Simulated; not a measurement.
# Li interstitial in La₂O₃: how the atoms around it move

A Li interstitial in La₂O₃, a crystal with space group P3̄m1: charge state +1, in a supercell of 91 atoms. The atoms were relaxed with PBEsol.

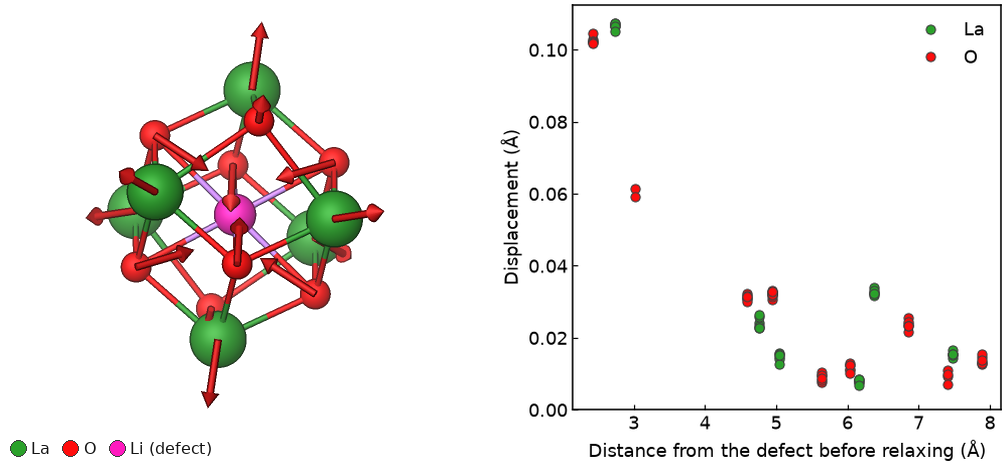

Left: the surroundings of the defect before relaxing, with arrows 14 times as long as the displacements. Right: how far each other atom moves.

The nearest neighbours of the Li atom are six O. Their distance from it shrinks from 2.42 to 2.32 Å on average. The largest displacement of another atom is 0.11 Å; beyond 5.9 Å, half the shortest distance between a defect and its periodic image, no atom moves by more than 0.04 Å.

Cost of the run (relaxation of atoms, PBEsol, LiLa36O54, 91 atoms, charge +1, k-mesh 1×1×1, cutoff 420 eV): 5.1 min of wall time on 4 threads of Arm Neoverse V1, shared host.
